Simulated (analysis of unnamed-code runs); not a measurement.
# Configuration coordinates: V_C in MgB₂C₂

A C vacancy (V_C) in MgB₂C₂ (Pnnm), in a supercell of 60 atoms, PBEsol. The upper curve is the defect before it captures an electron that waits at the conduction-band edge, the lower one after the capture. Points are runs on the straight line between the two relaxed structures, lines harmonic fits.

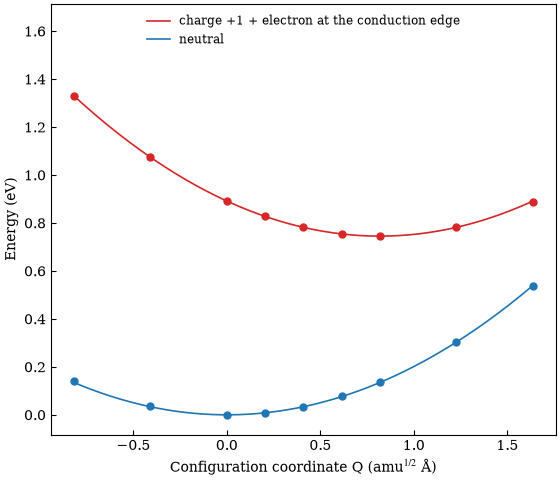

The two minima lie 0.82 amu¹ᐟ² Å apart, and the upper one is 0.75 eV higher. That 0.75 eV is the energy set free when the electron is captured; PBEsol makes gaps too small as a rule, so the true one is probably larger. The fitted curves cross 0.94 eV above the upper minimum, at Q = 2.89, beyond the computed points, so that figure rests on the fits. The curvatures amount to vibrations of 41 meV below and 43 meV above; with the relaxation energies of 0.14 and 0.15 eV this gives Huang–Rhys factors of 3.3 and 3.4. Whether MgB₂C₂ takes this structure at room conditions isn't tested here. One effective coordinate stands for all vibrations here.

Measured cost of this study's runs, whether or not they are used above, all on 4 threads of Arm Neoverse V2, shared host:

| run | level | formula | atoms | charge | k-mesh | cutoff | runs | wall time |
| --- | --- | --- | --- | --- | --- | --- | --- | --- |
| relaxation of atoms | PBEsol | Mg12B24C23 | 59 | 0 | 1×1×1 | 420 eV | 1 | 17 s |
| relaxation of atoms | PBEsol, spin-polarised | Mg12B24C23 | 59 | +1 | 1×1×1 | 420 eV | 1 | 33 s |
| relaxation of atoms | PBEsol | Mg12B24C23 | 59 | +2 | 1×1×1 | 420 eV | 1 | 19 s |
| relaxation of atoms | PBEsol, spin-polarised | Mg12B24C23 | 59 | 0 | 1×1×1 | 420 eV | 1 | 37 s |
| write-host-input (post-processing) | PBEsol | MgB2C2 | 10 | 0 | – | – | 2 | 0.29 to 0.32 s each |
| relaxation of atoms | PBEsol | MgB2C2 | 20 | 0 | 1×1×3 | 420 eV | 1 | 2.7 s |
| SCF, from a saved state | PBEsol | Mg12B24C23 | 59 | 0 | 1×1×1 | 420 eV | 12 | 1.5 to 3.1 s each |
| SCF and fields at the nuclei, from a saved state | PBEsol, spin-polarised | Mg12B24C23 | 59 | +1 | 1×1×1 | 420 eV | 1 | 9.3 s |
| SCF, from a saved state | PBEsol | Mg12B24C23 | 59 | +2 | 1×1×1 | 420 eV | 1 | 1.8 s |
| SCF and fields at the nuclei, from a saved state | PBEsol, spin-polarised | Mg12B24C23 | 59 | 0 | 1×1×1 | 420 eV | 1 | 7.8 s |
| SCF | PBEsol | MgB2C2 | 20 | 0 | 1×1×3 | 420 eV | 1 | 0.91 s |
| SCF and bands | PBEsol | MgB2C2 | 10 | 0 | 6×4×10 | 420 eV | 1 | 10 s |
| place-levels (post-processing) | PBEsol | Mg12B24C23 | 59 | 0 | – | – | 1 | 0.3 s |
| SCF, from a saved state | PBEsol, spin-polarised | Mg12B24C23 | 59 | +1 | 1×1×1 | 420 eV | 9 | 4.9 to 6.4 s each |

Each time is that of one step. Some steps read the files of earlier runs, which need not all be listed here.
